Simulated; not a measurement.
# Charge state −1 of N_i (6-fold void) in GaN (P6_3mc), part 2 of 2

Wanted: the geometry of N_i (6-fold void) at charge −1 in GaN (P6_3mc), and the states that it brings. We take a cell of 72 host atoms with 1 N put in.

Plane-wave PAW DFT, r2SCAN; relaxation and single points of a defect supercell at fixed charge in a uniform background.

So far: The starting structure; Relaxation, r2SCAN.

## 2. Relaxation, r2SCAN (continued)

Level of this step: plane-wave PAW DFT, r2SCAN; relaxation of all atoms of a defect supercell at fixed charge in a uniform background; PAW set soft_1.

Step by step:

| step | energy less that of the first step (eV) | largest force component (eV/Å) |
| --- | --- | --- |
| 1 | 0.0000 | 5.6359 |
| 2 | -3.8524 | 3.1384 |
| 3 | -5.0460 | 1.2545 |
| 4 | -5.2173 | 0.4858 |
| 5 | -5.2139 | 0.7249 |
| 6 | -5.2605 | 0.1062 |
| 7 | -5.2790 | 0.1526 |
| 8 | -5.3247 | 0.5994 |
| 9 | -5.3251 | 1.3809 |
| 10 | -5.3624 | 0.6598 |
| 11 | -5.2930 | 0.8005 |
| 12 | -5.4321 | 0.2870 |
| 13 | -5.3183 | 0.6823 |
| 14 | -5.4449 | 0.0332 |
| 15 | -5.4456 | 0.0178 |

Relaxation steps 5, 11, 13 were tried and not accepted.

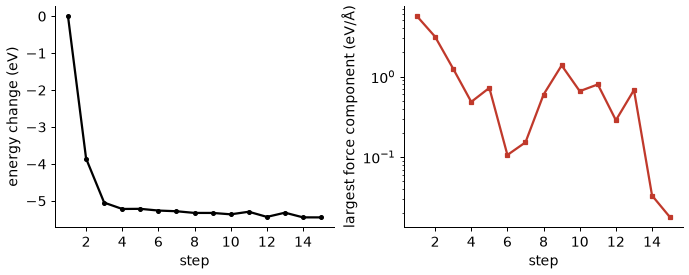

Energy and largest force along the relaxation.

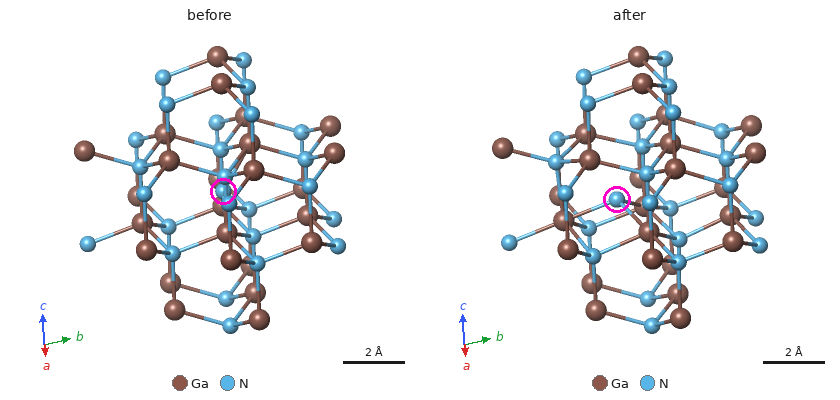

Before and after: the atoms that start within 5 Å of the centre. N73, which moves most, is ringed if it is among them.

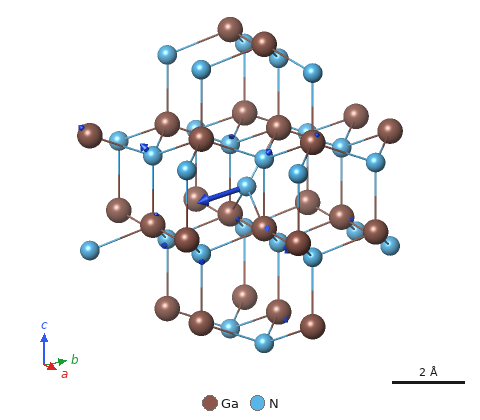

Displacements in the relaxation from the typed sites near the centre, exaggerated, the mean shift taken out; the longest in the cell stands for 0.96 Å.

The atoms that moved most (Å, from the sites as typed, ahead of the random displacement, the mean shift of all atoms taken out):

| atom | dx | dy | dz | length |
| --- | --- | --- | --- | --- |
| N73 | 0.021 | -0.921 | -0.257 | 0.956 |
| N68 | -0.011 | 0.174 | -0.135 | 0.220 |
| N35 | 0.004 | -0.158 | 0.153 | 0.220 |
| N67 | 0.080 | 0.042 | 0.101 | 0.136 |
| N36 | -0.088 | -0.013 | -0.098 | 0.132 |
| Ga26 | 0.004 | -0.086 | 0.082 | 0.119 |
| N60 | 0.075 | -0.014 | -0.087 | 0.116 |
| N43 | -0.056 | 0.033 | 0.071 | 0.097 |

The largest force component ends at 0.0178 eV/Å, within the tolerance of 0.02 eV/Å. The energy fell by 5.45 eV, counted from the randomly displaced start.

Neighbours of N73 at the end:

| atom | distance (Å) |
| --- | --- |
| Ga33 | 1.909 |
| Ga65 | 1.939 |
| Ga41 | 1.979 |
| N43 | 2.331 |
| N67 | 2.339 |
| N60 | 2.373 |
| N35 | 2.414 |
| N36 | 2.417 |

## 3. Levels and charges at this geometry

Defect states can disperse in a cell of this size, so the energy is taken again at a 2×2×2 shifted mesh, on the relaxed structure. This run also reports how far each state near the gap is spread, and the spin density at the nuclei.

The sampling is now a 2×2×2 shifted mesh.

Input file qm1_M2.point/input.yaml:

```yaml
crystal:
  checkpoint: "../qm1_M2.relax.run"
  host: checkpoint
total_charge: -1
basis:
  ecutwfc: 500
  xc_grid: 2
hamiltonian:
  xc: r2scan
  pseudopotentials: { kind: paw, paw: { folder: soft_1 } }
kpoints:
  mp_grid: { grid: [2, 2, 2], shift: [0.5, 0.5, 0.5] }
magnetization:
  spin_polarized: true
  initial_magnetization: 2
  spin_locking: { lock_magnetization: hard }
scf:
  occupations: { method: fermi_dirac, width: 0.01 }
  max_iter: 60
output:
  forces: true
  eigenvalues: true
  charged_corrections:
    epsilon: [5.83, 5.83, 6.02]
    static_epsilon: [10.1, 10.1, 11.19]
    defect_position: [0.72109, 0.775513, 0.34375]
  eigenstates: { localisation: true }
  populations: true
  efg: {}
  band_densities: [{ bands: [v1, v1] }, { bands: [c1, c1] }]
  write_density: true
  write_potential: true
  volumetric_format: npy
checkpoint:
  read: "../qm1_M2.relax.run"
  write: "../qm1_M2.point.run"
  compress: false
  write_wavefunctions: false
  write_every: 100000
```

Launch:

```
dft run input.yaml --threads 6 --pin off --max-ram 37683MiB --backend cuda --events-out ev --progress --plain --runs-dir out
```

Numbers of over 12 decimals in the logs are rounded to 6 here.

The program printed:

```text
[...]
crystal.checkpoint: the structure is that of <dir>, a `relax` run, at its step 15: its result, under r2scan at a charge of -1 e; 73 atoms read, 0 with a starting moment; crystal.structure_sha256 for this input is
[...]
concurrent solve slots: 4 of 6 are kept, ahead of what memory takes: no pass of the eigensolver takes more rounds on 4
[...]
GPU FFT provider: cuFFT
GPU libraries: cuBLAS 13.8.2, cuFFT 12.4.0, cuSOLVER 12.3.4
Crystal: 73 atoms, lattice volume = 818.845 Å³
Basis set: ecut = 500 eV, 20899 PW (Γ), exchange–correlation on 144×144×160 points (8 copies of the dense FFT grid, shifted against one another)
Bands: 401, of which v1, the nominal top of the filled ones, is band 327 counted from 1 (326 counted from 0)
Symmetry: 1 space group operations
[...]
k-points: 4 of 8 (time reversal used)
[...]
Stability of the state it starts from, as read at its close in the collinear treatment: not read, because the mixer in use, unlike msr1, does not test its closes by its own steps (another_mixer); its run was given moments
Starting moments: Σ|m| = 2 μB on 73 of 73 sites; this step starts from the density that it was given
[...]
GPU buffer pool allocated for 414720 grid points (all kernels)
[...]
SCF iter  10: F=-150716.126058 eV  HF=-150716.126058 eV  |F-HF|=4.57e-9  |Δ(HF+E_count)|=   1.17e-7  Δρ=2.24e-6 (↑2.10e-6 ↓2.24e-6)  dr2=7.25e-8  dr2_τ=7.05e-10  dr2_m=1.98e-9  M=2.000 μB ∫|m|=2.269 μB  ethr=1.53e-11  ⟨swp⟩=5.2  Hψ=17109  notcnv=0
SCF 1 converged in 10 iterations: F = -150716.126058 eV  dr2 = 7.25e-8
[...]
this state was not tested for a lower state beside it, because the mixer in use, unlike msr1, does not test its closes by its own steps (another_mixer; see scf.mixing.algorithm and scf.lower_state_search)
SCF converged after 10 iterations
Magnetization: 2.0000 μB (328.0000 up, 326.0000 down)
Absolute magnetization: 2.2723 μB (∫|ρ↑−ρ↓|, with the PAW one-centre terms)
[...]
Per-site moments (μB) at R_I (Å): [(-0.000159145, 0.801791), (-8.035023427944929e-5, 0.799718), (0.00558842, 0.796856), [... 70 left out ...]
Free energy (F): -150716.126058 eV
[...]
Internal energy: -150716.126058 eV  (E = F + TS)
E sigma→0 (E₀):  -150716.126058 eV
Fermi energy:    11.295318 (↑ 11.625125, ↓ 11.295318) eV
[...]
--- Forces (eV/Å), atoms counted from 1 ---
  atom   1  Ga    -0.01722526     0.01455782     0.01298549
  atom   2  Ga     0.02071381    -0.00566226    -0.00176653
  [... 30 atoms left out ...]
  atom  33  Ga     0.07129555    -0.03899729     0.03345926
  atom  34  Ga     0.00687287    -0.01380884     0.01892596
  [... 6 atoms left out ...]
  atom  41  Ga     0.08514986     0.03618694     0.02995012
  [... 1 atom left out ...]
  atom  43  N     -0.02907129     0.01272498     0.06079865
  [... 14 atoms left out ...]
  atom  58  Ga    -0.03789891    -0.03543553    -0.03885217
  [... 6 atoms left out ...]
  atom  65  Ga     0.01063057     0.03958392    -0.10016404
  atom  66  Ga    -0.02957604     0.01885149     0.02124375
  atom  67  N     -0.10736077    -0.09086695    -0.05283304
  atom  68  N      0.01537461     0.06134274    -0.02196912
  [... 4 atoms left out ...]
  atom  73  N     -0.10424301     0.04193729     0.02893978
  max |Σ_I F_I| component: 5.40e-3 eV/Å
--- PAW observables at the nuclei: V_zz in 10²¹ V/m², potentials from the cell's mean, atoms counted from 1 ---
  [... 64 lines on atoms farther from the defect left out ...]
  atom  33  Ga V_zz =   -10.491295   η = 0.2099   by run symmetry: allowed
            electrostatic potential = -4135.627771 V   contact ρ = 191341.600995 e/Å³   contact ρ_s (e/Å³): all electrons -1.127036, valence -1.108738
  atom  34  Ga V_zz =    -3.398702   η = 0.5869   by run symmetry: allowed
[...]
atom  41  Ga V_zz =    -5.707901   η = 0.7554   by run symmetry: allowed
[...]
atom  43  N  V_zz =    -0.370693   η = 0.9514   by run symmetry: allowed
[...]
atom  58  Ga V_zz =    -3.242389   η = 0.6924   by run symmetry: allowed
[...]
atom  65  Ga V_zz =    -7.830999   η = 0.5221   by run symmetry: allowed
[...]
atom  66  Ga V_zz =    -2.571364   η = 0.6864   by run symmetry: allowed
[...]
atom  67  N  V_zz =    -0.616831   η = 0.5080   by run symmetry: allowed
[...]
atom  68  N  V_zz =    -2.787986   η = 0.0884   by run symmetry: allowed
[...]
atom  73  N  V_zz =   -10.130487   η = 0.0568   by run symmetry: allowed
[...]
F Makov-Payne    = n/a  (the rows are of the electrons' constant alone; dft place-levels tells what screens the charge)
[...]
--- Band table (eV; the first three rows and the last of 8) ---
[...]
[... further k-points left out ...]
--- Löwdin populations: 73 sites ---
  site symbol       q [e]    m [muB]
     0     Ga     12.1551    -0.0008
     1     Ga     12.1572    -0.0004
  [... 30 atoms left out ...]
    32     Ga     12.1482    -0.0364
    33     Ga     12.1537    -0.0104
  [... 6 atoms left out ...]
    40     Ga     12.1455    -0.0322
  [... 1 atom left out ...]
    42      N      5.7886     0.1386
  [... 14 atoms left out ...]
    57     Ga     12.1539    -0.0113
  [... 6 atoms left out ...]
    64     Ga     12.1454    -0.0350
    65     Ga     12.1546    -0.0136
    66      N      5.7929     0.1335
    67      N      5.8363     0.0244
  [... 4 atoms left out ...]
    72      N      5.4980     1.3314
  spilling = 0.001806 (of n_electrons = 654.000000)
--- Band densities, each state counted as filled ---
  window                                       electrons  max residual (eV)  cut levels
  bands: [v1, v1]                    1.000000 + 1.000000             7.4e-5           0
  bands: [c1, c1]                    1.000000 + 1.000000             8.0e-5           0
```

It took 25 s on 1 × NVIDIA H100 80GB HBM3 with 6 threads of AMD EPYC 7R13 (Zen 3), shared host; peak memory 2.8 GiB; 1.7 min of CPU time.

Under r2SCAN at a 2×2×2 shifted mesh the largest force component on this structure is 0.11 eV/Å, so it isn't at rest in these settings.

States next to the filling edge at the first k-point, on the run's own zero (eigenstates.tsv). The participation number counts the atoms that a state is spread over, of 73; bands count from 0.

| spin | band | energy (eV) | occupation | participation | largest share on | share |
| --- | --- | --- | --- | --- | --- | --- |
| down | 320 | 8.983 | 1.00 | 42.3 | N60 | 0.06 |
| down | 321 | 9.026 | 1.00 | 45.6 | N60 | 0.04 |
| down | 322 | 9.059 | 1.00 | 40.5 | N67 | 0.05 |
| down | 323 | 9.262 | 1.00 | 44.7 | N35 | 0.05 |
| down | 324 | 9.308 | 1.00 | 41.9 | N36 | 0.05 |
| down | 325 | 10.793 | 1.00 | 5.0 | N73 | 0.40 |
| down | 326 | 11.826 | 0.00 | 4.6 | N73 | 0.44 |
| down | 327 | 12.371 | 0.00 | 3.4 | N73 | 0.53 |
| down | 328 | 13.486 | 0.00 | 69.2 | N51 | 0.02 |
| down | 329 | 14.252 | 0.00 | 60.4 | N59 | 0.03 |
| down | 330 | 14.305 | 0.00 | 61.3 | N72 | 0.03 |
| up | 322 | 9.019 | 1.00 | 41.7 | N35 | 0.05 |
| up | 323 | 9.214 | 1.00 | 46.2 | N35 | 0.04 |
| up | 324 | 9.264 | 1.00 | 45.5 | N36 | 0.04 |
| up | 325 | 10.037 | 1.00 | 6.0 | N73 | 0.35 |
| up | 326 | 10.114 | 1.00 | 5.4 | N73 | 0.38 |
| up | 327 | 10.352 | 1.00 | 5.4 | N73 | 0.37 |
| up | 328 | 13.455 | 0.00 | 68.9 | N51 | 0.02 |
| up | 329 | 14.234 | 0.00 | 59.8 | N59 | 0.03 |
| up | 330 | 14.277 | 0.00 | 61.0 | N72 | 0.03 |
| up | 331 | 14.525 | 0.00 | 58.8 | Ga5 | 0.03 |
| up | 332 | 14.573 | 0.00 | 67.5 | Ga14 | 0.02 |

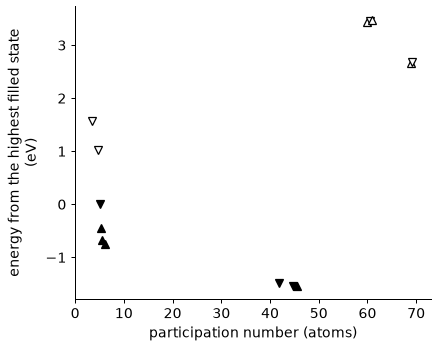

States next to the filling edge at the first k-point: energy against spread. Filled marks are occupied, open marks empty; triangles up and down are the spins.

Under r2SCAN at the first k-point of a 2×2×2 shifted mesh, the highest filled state is spin down, spread over 5 of 73 atoms, and the lowest empty one, 1.03 eV above it, is spin down, spread over 5 of 73 atoms.

Löwdin populations of the atoms near the centre, and their excess over far atoms of the same element, which can also hold differences between inequivalent host sites (the log counts sites from 0):

| atom | distance from the centre (Å) | electrons | excess |
| --- | --- | --- | --- |
| N73 | 0.96 | 5.498 | -0.330 |
| Ga65 | 1.82 | 12.145 | -0.012 |
| Ga41 | 1.83 | 12.146 | -0.012 |
| Ga66 | 1.85 | 12.155 | -0.003 |
| N43 | 1.95 | 5.789 | -0.039 |
| N67 | 1.99 | 5.793 | -0.035 |
| N68 | 2.07 | 5.836 | 0.008 |
| Ga33 | 2.87 | 12.148 | -0.009 |

The largest moments in the atoms' spheres: N73 1.01, N60 0.15, N36 0.13, N43 0.11, N67 0.11, N68 0.02 μB.

Isotropic hyperfine couplings from the contact spin densities (Fermi contact term with core polarisation, no dipolar part), the largest:

| atom | isotope | distance from the centre (Å) | contact spin density (e/Å³) | A (MHz) |
| --- | --- | --- | --- | --- |
| Ga41 | 69Ga | 1.83 | -1.40 | -111.6 |
| Ga65 | 69Ga | 1.82 | -1.33 | -106.4 |
| Ga33 | 69Ga | 2.87 | -1.13 | -89.8 |
| Ga42 | 69Ga | 3.72 | 0.866 | 69.0 |
| Ga18 | 69Ga | 3.75 | 0.768 | 61.2 |
| N73 | 14N | 0.96 | 1.03 | 24.6 |
| N60 | 14N | 3.01 | 1.01 | 24.2 |
| N43 | 14N | 1.95 | 0.888 | 21.3 |
| Ga66 | 69Ga | 1.85 | -0.258 | -20.6 |
| N36 | 14N | 3.02 | 0.829 | 19.8 |

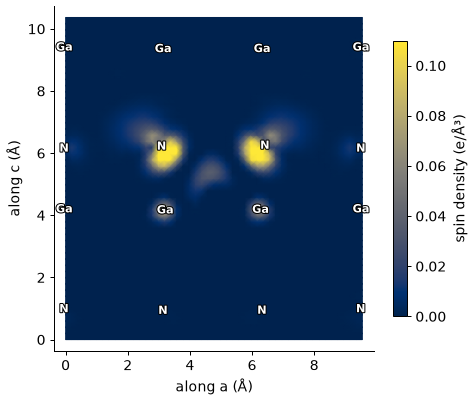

Spin density in the ac plane at fractional y = 0.776, through the centre, with atoms of Ga and N within 0.45 Å of it.

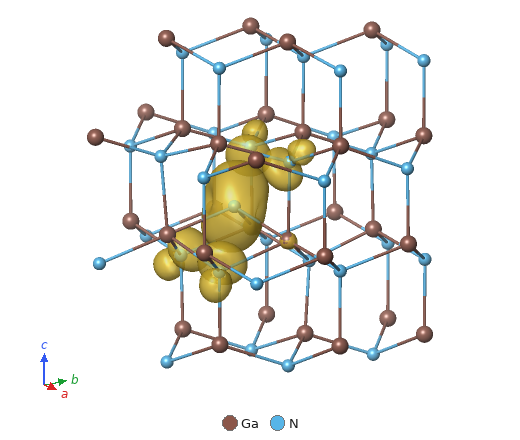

Surface of spin density = 0.042 e/Å³, which holds about 70 % of the integral of its size. Atoms within 5.5 Å of the centre are drawn.

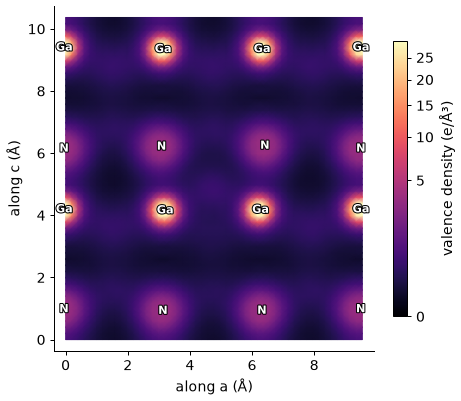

Valence density in the ac plane at fractional y = 0.776, through the centre, with atoms of Ga and N within 0.45 Å of it. It is the smooth field of the valence electrons, not physical close to the nuclei. The colour scale is stretched toward low values.

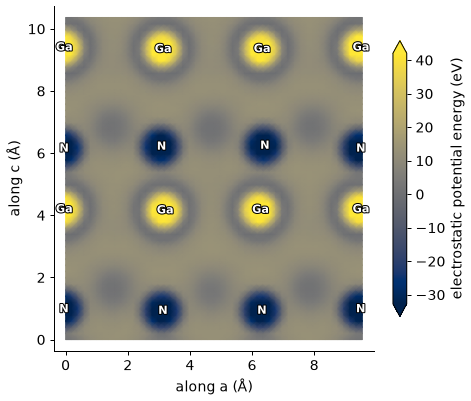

Electrostatic potential energy in the ac plane at fractional y = 0.776, through the centre, with atoms of Ga and N within 0.45 Å of it. With pseudopotentials it is smooth inside the atoms' cores, unlike the true potential.

From the caveats of place-levels on the r2SCAN run of this state at a 2×2×2 shifted mesh, each cut to its opening words:

- charge −1 (2 μB): its displacements don't fall off away from the defect: farther atoms stand 0.032 Å off the host's places
- charge −1 (2 μB): flagged: stability check not made

## 4. What came out

| Item | Value |
| --- | --- |
| charge | −1 |
| total moment | 2.00 μB, locked in the input |
| energy over the lowest state of this charge, uncorrected | 2.46 eV |
| energy gained in the first finished relaxation of this state as set up | 5.45 eV, from the start as set up |
| largest displacement from the places given at the start | 0.96 Å |
| neighbours of N73 | Ga 1.91, Ga 1.94, Ga 1.98, N 2.33, N 2.34, N 2.37, N 2.41, N 2.42 Å |
| correction by place-levels, image charge and alignment (r2SCAN) | 0.09 eV |
| highest filled state at the first k-point | spin down, spread over 5 of 73 atoms |
| lowest empty state at the first k-point | 1.03 eV above it, spin down, spread over 5 of 73 atoms |
| largest moment in an atom's sphere | 1.01 μB on N73 |
| largest contact hyperfine coupling | -112 MHz (69Ga, Ga41) |

**Reading.** At charge −1 the cell relaxes by 5.45 eV from its start (a figure that depends in part on that start) in its first finished relaxation; after the last one (r2SCAN) atoms stand up to 0.96 Å from the places given at the start; at the first k-point the highest filled state is spread over 5 of 73 atoms and the lowest empty one lies 1.03 eV above it. place-levels (r2SCAN) holds charge −1 at 0 μB (lowest) and 2 μB (2.45 eV over the lowest), and puts (0/−1) at 2.10 eV and (−1/−2) at 4.86 eV (no change of the lowest state) above the valence top, with a gap of 2.35 eV. Another run of this charge, with another spin or start, lies 2.46 eV lower under r2SCAN at a 2×2×2 shifted mesh, so this is not the ground state. The energy fell by 5.446 eV from the randomly displaced start; against the sites as typed, N73 ends farthest off, by 0.96 Å, once the mean shift is taken out. N73 ends 0.96 Å from where it was put, so the defect's name tells the start alone. What this leaves open: r2SCAN makes the gap too small and tends to spread out bound carriers; force components of up to 0.11 eV/Å remain in a run at the final settings.

[Logs are printed without paths, hosts, clocks, repeated set-up lines and the standing remarks that a program may print on its own settings, such as how far it seeks lower states.]

[Hosts, paths, dates, database ids (printed as entryN), source tags and the programs' standing remarks are cut or masked in the printed files.]

[A defect's name tells the site on which it was built; relaxed atoms can leave that site.]

[For some hosts the program warned that the k-mesh of the response run may be too coarse for force constants and the static dielectric constant; such warnings are not shown here.]
